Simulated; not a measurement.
# AlCr2C: one candidate structure, part 2 of 2

Where does AlCr2C go from the start given, structure listed in a database for this formula (P6_3/mmc, No. 194)?

DFT PBE, scalar-relativistic, plane waves, PAW. Earlier steps stand in the parts before.

## Step 3: The relaxation

Contents of input.yaml:

```yaml
crystal:
  lattice:
    - [2.8251010646, 0.0, 0.0]
    - [-1.4125505323, 2.4466092902, 0.0]
    - [0.0, 0.0, 12.60137368]
  atoms:
    - { symbol: Al, position: [0.66666667, 0.33333333, 0.25] }
    - { symbol: Al, position: [0.33333333, 0.66666667, 0.75] }
    - { symbol: Cr, position: [0.33333333, 0.66666667, 0.41494116] }
    - { symbol: Cr, position: [0.66666667, 0.33333333, 0.91494116] }
    - { symbol: Cr, position: [0.66666667, 0.33333333, 0.58505884] }
    - { symbol: Cr, position: [0.33333333, 0.66666667, 0.08505884] }
    - { symbol: C, position: [0.0, 0.0, 0.5] }
    - { symbol: C, position: [0.0, 0.0, 0.0] }
basis:
  ecutwfc: 420
kpoints:
  mp_grid: { grid: [18, 18, 4] }
hamiltonian:
  xc: pbe
scf:
  occupations: { method: gaussian, width: 0.1 }
output:
  forces: true
  stress: true
  eigenvalues: true
relax:
  adjacent_minimum: "off"
  f_tol: 0.01
  max_steps: 80
  cell: { stress_tol: 0.05 }
```

Command:

```sh
$ dft run input.yaml --threads 1 --pin off --max-ram 2560MiB --backend cpu --events-out ev --progress --plain --runs-dir out
```

Output:

```text
Warning: RAYON_NUM_THREADS=1 ignored (pool sized by the plan → 1); use --threads N
Engine: dft, aarch64-unknown-linux-gnu
Pseudopotentials: kind: paw
Pseudopotential: Al, paw, valence charge 3, recommended cutoff 420 eV (normal), Al.paw
Pseudopotential: Cr, paw, valence charge 14, recommended cutoff 420 eV (normal), Cr.paw
Pseudopotential: C, paw, valence charge 4, recommended cutoff 420 eV (normal), C.paw
Functional definition: PBE
  parameter kappa = 0.804
  parameter beta = 0.06672455060314922
  exchange = pbe_x(kappa = kappa, mu = beta*pi^2/3)
  correlation = pbe_c(beta = beta)
Crystal: 8 atoms, lattice volume = 87.100 Å³
Basis set: ecut = 420 eV, 1735 PW (Γ), exchange–correlation on 40×40×180 points (8 copies of the dense FFT grid, shifted against one another)
Bands: 43, of which v1, the nominal top of the filled ones, is band 35 counted from 1 (34 counted from 0)
Symmetry: 24 space group operations
Space group: P63/mmc (ITA 194), of the structure as read, at distance tolerance 4.4e-5 Å
k-points: 111 of 1296
Non-local potential: Al, projectors of the file, l = 0: 2, l = 1: 2, l = 2: 1
Non-local potential: Cr, projectors of the file, l = 0: 3, l = 1: 2, l = 2: 3, l = 3: 1
Non-local potential: C, projectors of the file, l = 0: 2, l = 1: 2, l = 2: 1
PAW form: soft (Blöchl's): semilocal exchange-correlation on the pseudo side does not see the compensation charge
PAW one-centre angular grid: Al, 110 points (default); XC on 64 Gauss nodes
PAW one-centre angular grid: Cr, 590 points (default); XC on 64 Gauss nodes
PAW one-centre angular grid: C, 110 points (default); XC on 64 Gauss nodes
Initial density: superposition of atomic densities (neutral atoms: chi_scale 0, normalization atom), corrected by the library's trained network
Initial wavefunctions: pseudopotential atomic-orbital guess
Functional: x = pbe(κ = 0.804, μ = 0.2195149727645171), c = pbe(β = 0.06672455060314922)
SCF iter   1: F=—  HF=-15089.341105 eV  |F-HF|=—  |Δ(HF+E_count)|=         —  Δρ=9.66e-3  dr2=4.84e-2  ethr=1.77e-3  ⟨swp⟩=5.8  Hψ=17520  notcnv=0
preconditioner: auto → Kerker (q_TF=auto, 2.631 Å⁻¹)  [metal: Δε(μ)=0.008 eV  Ē_g=5.495 eV  σ=0.100 eV  W_gap=0.05  n_scr=28 (ndim 8)  ℏωp=24.5 eV  f_vac=0.000  D(μ)=5.96/eV (n_scr^D=68)]
SCF iter   2: F=—  HF=-15089.335115 eV  |F-HF|=—  |Δ(HF+E_count)|=   5.99e-3  Δρ=4.71e-3  dr2=1.02e-2  ethr=6.91e-5  ⟨swp⟩=1.3  Hψ=5929  notcnv=0
SCF iter   3: F=—  HF=-15089.334284 eV  |F-HF|=—  |Δ(HF+E_count)|=   8.32e-4  Δρ=1.35e-3  dr2=1.99e-3  ethr=1.46e-5  ⟨swp⟩=1.7  Hψ=5093  notcnv=0
SCF iter   4: F=—  HF=-15089.334042 eV  |F-HF|=—  |Δ(HF+E_count)|=   2.42e-4  Δρ=3.86e-4  dr2=1.71e-4  ethr=2.85e-6  ⟨swp⟩=2.0  Hψ=6164  notcnv=0
SCF iter   5: F=—  HF=-15089.334003 eV  |F-HF|=—  |Δ(HF+E_count)|=   3.86e-5  Δρ=1.41e-4  dr2=2.73e-5  ethr=2.44e-7  ⟨swp⟩=2.0  Hψ=6551  notcnv=0
SCF iter   6: F=—  HF=-15089.333931 eV  |F-HF|=—  |Δ(HF+E_count)|=   7.17e-5  Δρ=4.99e-5  dr2=2.78e-6  ethr=3.90e-8  ⟨swp⟩=2.0  Hψ=5795  notcnv=0
SCF iter   7: F=-15089.333931 eV  HF=-15089.333931 eV  |F-HF|=7.25e-8  |Δ(HF+E_count)|=   2.15e-7  Δρ=9.44e-6  dr2=8.67e-8  ethr=1.43e-10  ⟨swp⟩=7.4  Hψ=19545  notcnv=0
SCF 1 converged in 7 iterations: F = -15089.333931 eV  dr2 = 8.67e-8
relax step   1: F+E_penalty+E_count = -15089.33393114 eV  Δ(F+E_penalty+E_count) = +0.000e0 eV  max|allowed force component| = 3.957e-2 eV/Å  Δτ_max = 0.0000 Å  P = +3.613 GPa  Ω = 87.100 Å³  (7 SCF iters, dr2 threshold 1.00e-7 eV, accepted)
Crystal: 8 atoms, lattice volume = 88.483 Å³
Basis set: ecut = 420 eV, 1759 PW (Γ), exchange–correlation on 40×40×180 points (8 copies of the dense FFT grid, shifted against one another)
Initial density: handed on by an earlier stage of this run
Initial wavefunctions: those handed on with the density
iter 1 solved again at ethr=4.89e-5 eV; its pass at ethr=3.10e-3 eV (dr2=3.42e-2 eV) is discarded
SCF iter   1: F=—  HF=-15089.356395 eV  |F-HF|=—  |Δ(HF+E_count)|=         —  Δρ=5.12e-3  dr2=3.50e-2  ethr=4.89e-5  ⟨swp⟩=1.0  Hψ=21219  notcnv=0
preconditioner: auto → Kerker (q_TF=auto, 2.624 Å⁻¹)  [metal: Δε(μ)=0.024 eV  Ē_g=5.395 eV  σ=0.100 eV  W_gap=0.13  n_scr=28 (ndim 8)  ℏωp=24.3 eV  f_vac=0.000  D(μ)=5.99/eV (n_scr^D=68)]
SCF iter   2: F=—  HF=-15089.351704 eV  |F-HF|=—  |Δ(HF+E_count)|=   4.69e-3  Δρ=1.40e-3  dr2=4.28e-3  ethr=4.89e-5  ⟨swp⟩=2.0  Hψ=6081  notcnv=0
SCF iter   3: F=—  HF=-15089.351123 eV  |F-HF|=—  |Δ(HF+E_count)|=   5.81e-4  Δρ=7.21e-4  dr2=1.59e-3  ethr=6.11e-6  ⟨swp⟩=1.3  Hψ=4807  notcnv=0
SCF iter   4: F=—  HF=-15089.350932 eV  |F-HF|=—  |Δ(HF+E_count)|=   1.91e-4  Δρ=2.48e-4  dr2=8.72e-5  ethr=2.27e-6  ⟨swp⟩=2.0  Hψ=5966  notcnv=0
SCF iter   5: F=—  HF=-15089.350833 eV  |F-HF|=—  |Δ(HF+E_count)|=   9.95e-5  Δρ=8.61e-5  dr2=7.97e-6  ethr=1.25e-7  ⟨swp⟩=2.0  Hψ=6730  notcnv=0
SCF iter   6: F=—  HF=-15089.350832 eV  |F-HF|=—  |Δ(HF+E_count)|=   7.79e-7  Δρ=2.87e-5  dr2=1.02e-6  ethr=1.14e-8  ⟨swp⟩=2.0  Hψ=6360  notcnv=0
SCF iter   7: F=-15089.350832 eV  HF=-15089.350832 eV  |F-HF|=1.95e-8  |Δ(HF+E_count)|=   1.54e-7  Δρ=6.27e-6  dr2=3.08e-8  ethr=1.14e-9  ⟨swp⟩=5.5  Hψ=17269  notcnv=0
SCF 2 converged in 7 iterations: F = -15089.350832 eV  dr2 = 3.08e-8
relax step   2: F+E_penalty+E_count = -15089.35083190 eV  Δ(F+E_penalty+E_count) = -1.690e-2 eV  max|allowed force component| = 3.723e-2 eV/Å  Δτ_max = 0.0102 Å  P = +0.687 GPa  Ω = 88.483 Å³  energy of the carried Pulay correction = -1.854e-3 eV  (7 SCF iters, dr2 threshold 8.00e-7 eV, accepted)
Crystal: 8 atoms, lattice volume = 88.731 Å³
iter 1 solved again at ethr=1.33e-6 eV; its pass at ethr=3.10e-3 eV (dr2=9.34e-4 eV) is discarded
SCF iter   1: F=—  HF=-15089.351333 eV  |F-HF|=—  |Δ(HF+E_count)|=         —  Δρ=9.14e-4  dr2=8.95e-4  ethr=1.33e-6  ⟨swp⟩=1.7  Hψ=18698  notcnv=0
preconditioner: auto → Kerker (q_TF=auto, 2.623 Å⁻¹)  [metal: Δε(μ)=0.003 eV  Ē_g=5.399 eV  σ=0.100 eV  W_gap=0.02  n_scr=28 (ndim 8)  ℏωp=24.3 eV  f_vac=0.000  D(μ)=6.05/eV (n_scr^D=68)]
SCF iter   2: F=—  HF=-15089.351196 eV  |F-HF|=—  |Δ(HF+E_count)|=   1.37e-4  Δρ=1.90e-4  dr2=3.24e-5  ethr=1.28e-6  ⟨swp⟩=2.0  Hψ=6536  notcnv=0
SCF iter   3: F=—  HF=-15089.351111 eV  |F-HF|=—  |Δ(HF+E_count)|=   8.55e-5  Δρ=8.81e-5  dr2=8.98e-6  ethr=4.62e-8  ⟨swp⟩=2.0  Hψ=6707  notcnv=0
SCF iter   4: F=—  HF=-15089.351111 eV  |F-HF|=—  |Δ(HF+E_count)|=   1.85e-8  Δρ=3.11e-5  dr2=1.03e-6  ethr=1.28e-8  ⟨swp⟩=2.0  Hψ=6908  notcnv=0
iter 5 did not close the SCF: its close was put off for the readings that it lacked (scf_convergence_deferred on its scf_iter line)
SCF iter   5: F=-15089.351110 eV  HF=-15089.351110 eV  |F-HF|=5.05e-8  |Δ(HF+E_count)|=   1.22e-7  Δρ=6.92e-6  dr2=6.79e-8  ethr=1.47e-9  ⟨swp⟩=2.0  Hψ=6560  notcnv=0
SCF iter   6: F=-15089.351110 eV  HF=-15089.351110 eV  |F-HF|=4.81e-9  |Δ(HF+E_count)|=   6.75e-9  Δρ=1.61e-6  dr2=5.23e-9  ethr=9.70e-11  ⟨swp⟩=1.3  Hψ=12198  notcnv=0
SCF 3 converged in 6 iterations: F = -15089.351110 eV  dr2 = 5.23e-9
relax step   3: F+E_penalty+E_count = -15089.35111045 eV  Δ(F+E_penalty+E_count) = -2.786e-4 eV  max|allowed force component| = 1.395e-2 eV/Å  Δτ_max = 0.0003 Å  P = +0.075 GPa  Ω = 88.731 Å³  energy of the carried Pulay correction = -2.184e-3 eV  (6 SCF iters, dr2 threshold 8.00e-7 eV, accepted)
[... 11 lines left out ...]
relax step   4: F+E_penalty+E_count = -15089.35110756 eV  Δ(F+E_penalty+E_count) = +2.889e-6 eV  max|allowed force component| = 3.150e-3 eV/Å  Δτ_max = 0.0004 Å  P = +0.006 GPa  Ω = 88.746 Å³  energy of the carried Pulay correction = -2.204e-3 eV  (6 SCF iters, dr2 threshold 2.57e-8 eV, accepted)
[... 10 lines left out ...]
relax step   5: F+E_penalty+E_count = -15089.35348325 eV  Δ(F+E_penalty+E_count) = -2.376e-3 eV  max|allowed force component| = 2.886e-3 eV/Å  Δτ_max = 0.0000 Å  P = +0.044 GPa  Ω = 88.746 Å³  stress off target by 5.62e-2 GPa  SCF on the basis re-selected at this cell (its energy is not comparable with the rows above)  (6 SCF iters)
[... 13 lines left out ...]
relax step   6: F+E_penalty+E_count = -15089.35346530 eV  Δ(F+E_penalty+E_count) = +1.794e-5 eV  max|allowed force component| = 2.388e-5 eV/Å  Δτ_max = 0.0000 Å  P = +0.001 GPa  Ω = 88.762 Å³  energy of the carried Pulay correction = -2.058e-5 eV  (6 SCF iters, dr2 threshold 7.90e-9 eV, accepted)
iter 1 solved again at ethr=2.46e-7 eV; its pass at ethr=3.10e-3 eV (dr2=1.72e-4 eV) is discarded
SCF iter   1: F=—  HF=-15089.353553 eV  |F-HF|=—  |Δ(HF+E_count)|=         —  Δρ=2.11e-6  dr2=5.08e-9  ethr=2.46e-7  ⟨swp⟩=3.1  Hψ=28701  notcnv=0
eigensolver tolerance schedule: the retry pair's looser diagonalisation over-reported the residual by 33915.65 of it (diagonalisation noise at an unbounded share of the residual, at the tolerance the schedule requests for it); recorded, not acted on — ethr = c·dr2/N_el stays at c = 1.0e-1
SCF iter   2: F=—  HF=-15089.353481 eV  |F-HF|=—  |Δ(HF+E_count)|=   7.25e-5  Δρ=1.17e-6  dr2=1.35e-9  ethr=7.26e-12  ⟨swp⟩=3.0  Hψ=10754  notcnv=0
SCF iter   3: F=—  HF=-15089.353481 eV  |F-HF|=—  |Δ(HF+E_count)|=  8.73e-11  Δρ=6.31e-7  dr2=4.24e-10  ethr=1.92e-12  ⟨swp⟩=1.4  Hψ=4830  notcnv=0
SCF iter   4: F=—  HF=-15089.353481 eV  |F-HF|=—  |Δ(HF+E_count)|=  3.64e-12  Δρ=3.95e-7  dr2=1.79e-10  ethr=1.00e-12  ⟨swp⟩=1.0  Hψ=4773  notcnv=0
iter 5 did not close the SCF: its close was put off for the readings that it lacked (scf_convergence_deferred on its scf_iter line)
SCF iter   5: F=-15089.353481 eV  HF=-15089.353481 eV  |F-HF|=3.27e-11  |Δ(HF+E_count)|=    0.00e0  Δρ=1.81e-7  dr2=4.63e-11  ethr=1.00e-12  ⟨swp⟩=1.0  Hψ=4773  notcnv=0
iter 6 did not close the SCF: its close was put off for the readings that it lacked (scf_convergence_deferred on its scf_iter line)
SCF iter   6: F=-15089.353481 eV  HF=-15089.353481 eV  |F-HF|=2.00e-11  |Δ(HF+E_count)|=  5.46e-12  Δρ=1.47e-7  dr2=2.87e-11  ethr=1.00e-12  ⟨swp⟩=1.0  Hψ=4773  notcnv=0
iter 7 did not close the SCF: its close was put off for the readings that it lacked (scf_convergence_deferred on its scf_iter line)
SCF iter   7: F=-15089.353481 eV  HF=-15089.353481 eV  |F-HF|=7.28e-12  |Δ(HF+E_count)|=  1.82e-12  Δρ=6.23e-8  dr2=4.95e-12  ethr=1.00e-12  ⟨swp⟩=1.0  Hψ=4773  notcnv=0
iter 8 did not close the SCF: its close was put off for the readings that it lacked (scf_convergence_deferred on its scf_iter line)
SCF iter   8: F=-15089.353481 eV  HF=-15089.353481 eV  |F-HF|=9.09e-12  |Δ(HF+E_count)|=  3.64e-12  Δρ=1.95e-8  dr2=4.06e-13  ethr=1.00e-12  ⟨swp⟩=1.0  Hψ=4773  notcnv=0
SCF iter   9: F=-15089.353481 eV  HF=-15089.353481 eV  |F-HF|=5.46e-12  |Δ(HF+E_count)|=  7.28e-12  Δρ=2.19e-8  dr2=6.34e-13  ethr=1.00e-12  ⟨swp⟩=2.0  Hψ=10985  notcnv=0
SCF 7 converged in 9 iterations: F = -15089.353481 eV  dr2 = 6.34e-13
relax step   7: F+E_penalty+E_count = -15089.35348074 eV  Δ(F+E_penalty+E_count) = -1.543e-5 eV  max|allowed force component| = 2.383e-5 eV/Å  Δτ_max = 0.0000 Å  P = +0.001 GPa  Ω = 88.762 Å³  stress off target by 1.53e-3 GPa  SCF on the basis re-selected at this cell (its energy is not comparable with the rows above)  (9 SCF iters)
basis re-selected at this cell: Δ(F+E_penalty+E_count) = -1.543e-5 eV, ΔP = +0.000 GPa vs the last step (what re-selecting the basis moved, of the pressure what is left beyond the Pulay correction that the steps carried, after the strain that the cell walked since its last selection, with what the two solves' SCF thresholds leave and, on support functions, any second-order correction that the steps lacked; it is no measure of the basis error at this ecutwfc). This SCF's stress stands 1.53e-3 GPa from its target on what of the cell is left free (relax.cell.stress_tol is 5.00e-2 GPa) and its largest allowed force component is 2.38e-5 eV/Å (relax.f_tol is 1.00e-2 eV/Å): within both
SCF converged after 9 iterations
Free energy (F): -15089.353481 eV
Harris-Foulkes:  -15089.353481 eV  (|F-HF|=5.46e-12)
Internal energy: -15089.323183 eV  (E = F + TS)
E sigma→0 (E₀):  -15089.338332 eV
Entropy (-TS):   -0.030298 eV (-3.787 meV/atom)
Fermi energy:    14.812465 eV
--- Per-component energies (eV) ---
  E_band       = -739.459657
  E_kinetic    = 1605.354629
  E_local      = -8629.216646  (includes V_loc(G=0)·N_el)
  E_nonlocal   = 388.874285
  E_hartree    = 3885.039298
  E_xc         = -739.316832
  E_vxc        = -896.621677  (∫ρ·V_xc dr)
  E_paw        = -5912.923313  (= ΣΔE_a)
  E_vpaw       = -977.930200  (= ΣTr[D̂ρ^β])
  E_aug_tail   = 0.001432  (compensation charges beyond the density's cutoff)
  E_ewald      = -5687.136036
  E_smearing   = -0.030298  (= −TS)
  E_closure    = -0.000000  (closes the sum)
  Σ components = -15089.353481   (vs F -15089.353481, Δ=0.00e0)
--- Forces (eV/Å), atoms counted from 1 ---
  atom   1  Al     0.00000000    -0.00000000     0.00000000
  atom   2  Al    -0.00000000     0.00000000     0.00000000
  atom   3  Cr     0.00000000     0.00000000     0.00002383
  atom   4  Cr    -0.00000000    -0.00000000     0.00002383
  atom   5  Cr    -0.00000000    -0.00000000    -0.00002383
  atom   6  Cr    -0.00000000     0.00000000    -0.00002383
  atom   7  C     -0.00000000     0.00000000     0.00000000
  atom   8  C      0.00000000    -0.00000000     0.00000000
  max |Σ_I F_I| component: 2.08e-16 eV/Å
--- Stress (GPa, compression-positive) ---
        0.001529      -0.000000       0.000000
        0.000000       0.001529       0.000000
        0.000000       0.000000       0.000463
  P = ⅓ Tr σ = 0.0012 GPa (0.012 kbar)
--- Band table (eV; the first three rows and the last of 111) ---
  k-point 0: bands = ["-57.0857", "-57.0857", "-57.0325", "-57.0325", "-28.5576", "-28.5562", "-28.3492", "-28.3492", "-28.3492", "-28.3492", "-28.3095", "-28.3095", "-28.3095", "-28.3095", "-28.2627", "-28.2613", "1.3770", "1.4681", "5.2389", "5.9579", "7.5398", "8.6850", "10.8398", "10.8398", "10.8423", "10.8423", "11.5512", "12.3079", "13.4274", "13.6541", "13.7457", "13.7457", "13.7602", "13.7602", "14.5902", "14.5902", "14.6190", "14.6190", "15.4098", "15.4098", "15.4539", "15.4539", "17.5215"]
  k-point 1: bands = ["-57.0857", "-57.0857", "-57.0325", "-57.0325", "-28.5574", "-28.5564", "-28.3492", "-28.3492", "-28.3492", "-28.3492", "-28.3095", "-28.3095", "-28.3095", "-28.3095", "-28.2625", "-28.2615", "1.3898", "1.4541", "5.3198", "5.8125", "7.7350", "8.5246", "10.8403", "10.8403", "10.8419", "10.8419", "11.6723", "12.1994", "13.4719", "13.6287", "13.7478", "13.7478", "13.7581", "13.7581", "14.5943", "14.5943", "14.6146", "14.6146", "15.4164", "15.4164", "15.4477", "15.4477", "17.5914"]
  k-point 2: bands = ["-57.0857", "-57.0857", "-57.0325", "-57.0325", "-28.5569", "-28.5569", "-28.3492", "-28.3492", "-28.3492", "-28.3492", "-28.3095", "-28.3095", "-28.3095", "-28.3095", "-28.2620", "-28.2620", "1.4213", "1.4213", "5.5383", "5.5383", "8.1435", "8.1435", "10.8411", "10.8411", "10.8411", "10.8411", "11.9420", "11.9420", "13.5592", "13.5592", "13.7530", "13.7530", "13.7530", "13.7530", "14.6043", "14.6043", "14.6043", "14.6043", "15.4322", "15.4322", "15.4322", "15.4322", "17.7854"]
  k-point 110: bands = ["-57.0188", "-57.0188", "-57.0187", "-57.0187", "-28.5839", "-28.5839", "-28.5527", "-28.5527", "-28.5527", "-28.5527", "-28.4706", "-28.4706", "-28.3167", "-28.3167", "-28.3161", "-28.3161", "3.6762", "3.6762", "9.0253", "9.0253", "9.0703", "9.0703", "10.3574", "10.3574", "11.6703", "11.6703", "11.9255", "11.9255", "12.4146", "12.4146", "12.7587", "12.7587", "13.5365", "13.5365", "15.0903", "15.0903", "15.5835", "15.5835", "16.1168", "16.1168", "16.2291", "16.2291", "16.5553"]
--- Relaxed structure (5 steps of the walk, 5 accepted, 2 SCFs on fresh bases) ---
  F+E_penalty+E_count = -15089.35348074 eV   max|allowed force component| = 2.383e-5 eV/Å   (the final SCF, on the basis selected at the relaxed cell)
  cell:  # Å, volume = 88.7618 Å³
    - [2.8404503630210636, 0.0, 0.0]
    - [-1.4202251815105318, 2.4599021725649717, 0.0]
    - [0.0, 0.0, 12.703431814370596]
  atoms:
    - { symbol: Al, position: [0.6666666666666666, 0.3333333333333333, 0.25] }
    - { symbol: Al, position: [0.3333333333333333, 0.6666666666666666, 0.75] }
    - { symbol: Cr, position: [0.3333333333333333, 0.6666666666666666, 0.41574189952085494] }
    - { symbol: Cr, position: [0.6666666666666666, 0.3333333333333333, 0.915741899520855] }
    - { symbol: Cr, position: [0.6666666666666666, 0.3333333333333333, 0.5842581004791451] }
    - { symbol: Cr, position: [0.3333333333333333, 0.6666666666666666, 0.084258100479145] }
    - { symbol: C, position: [-1.8287498681878846e-34, 2.623944291801203e-35, 0.5] }
    - { symbol: C, position: [-2.1655314515876903e-34, -5.247888583602402e-35, 5.377400710519138e-22] }
```

Run time: 3.5 min. Hardware: 1 thread of Arm Neoverse V1, shared host; peak memory 0.59 GiB.

Relaxation path:

| step | E - E(step 1) (eV/cell) | largest force component (eV/Å) | pressure (GPa) | volume (Å³) |
| --- | --- | --- | --- | --- |
| 1 | 0.0000 | 0.0396 | 3.61 | 87.10 |
| 2 | -0.0169 | 0.0372 | 0.69 | 88.48 |
| 3 | -0.0172 | 0.0140 | 0.07 | 88.73 |
| 4 | -0.0172 | 0.0032 | 0.01 | 88.75 |
| 5 | -0.0196 | 0.0029 | 0.04 | 88.75 |
| 6 | -0.0195 | 0.0000 | 0.00 | 88.76 |
| 7 | -0.0196 | 0.0000 | 0.00 | 88.76 |

Step 1 is the start. Steps 5, 7 each repeat the geometry before them on a plane-wave basis chosen anew, so the energy can jump there without any move.

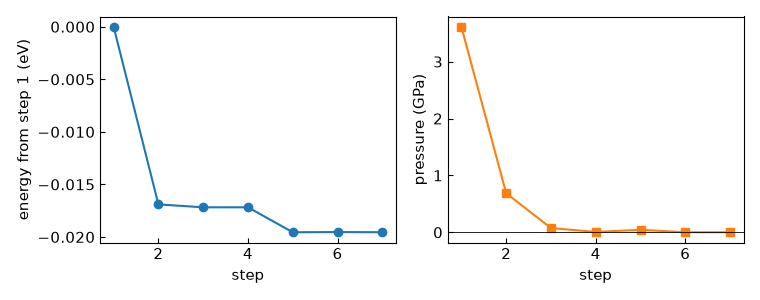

Energy and pressure along the relaxation.

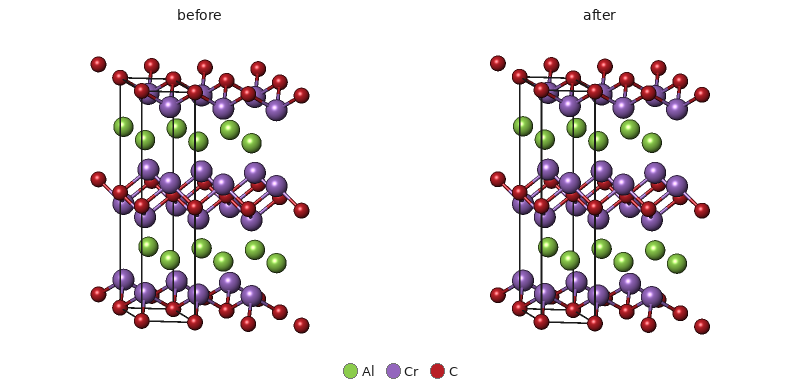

The structure before (left) and after (right) the relaxation, drawn at the same scale.

|  | before | after | change |
| --- | --- | --- | --- |
| a (Å) | 2.825 | 2.840 | +0.5 % |
| b (Å) | 2.825 | 2.840 | +0.5 % |
| c (Å) | 12.601 | 12.703 | +0.8 % |
| volume (Å³/atom) | 10.89 | 11.10 | +1.9 % |
| shortest distance (Å) | 1.952 | 1.958 | +0.3 % |
| space group (0.01 Å) | P6_3/mmc | P6_3/mmc | same |

Forces and stress were held to the start's 24 operations: a distortion of lower symmetry was not tested.

## Step 4: Results

The summary covers parts 1 to 2. Changes of volume or cell count from the first structure of part 1.

Formation energies count from the elements, computed with the same settings in runs not shown here.

| quantity | value |
| --- | --- |
| cell | a = 2.840 Å, b = 2.840 Å, c = 12.703 Å, α = 90.00°, β = 90.00°, γ = 120.00° |
| space group | P6_3/mmc (No. 194) |
| volume | 11.10 Å³/atom |
| gap on the mesh | none (metal) |
| formation energy from the elements | -0.181 eV/atom |

In words: The space group stayed P6_3/mmc, and from the first guess the volume went from 10.89 to 11.10 Å³/atom. With -0.18 eV/atom it lies under the elements, which doesn't yet make it stable against other compounds of them. A spin-polarised run here lost its starting moments, which speaks against magnetism, though one start doesn't rule it out.
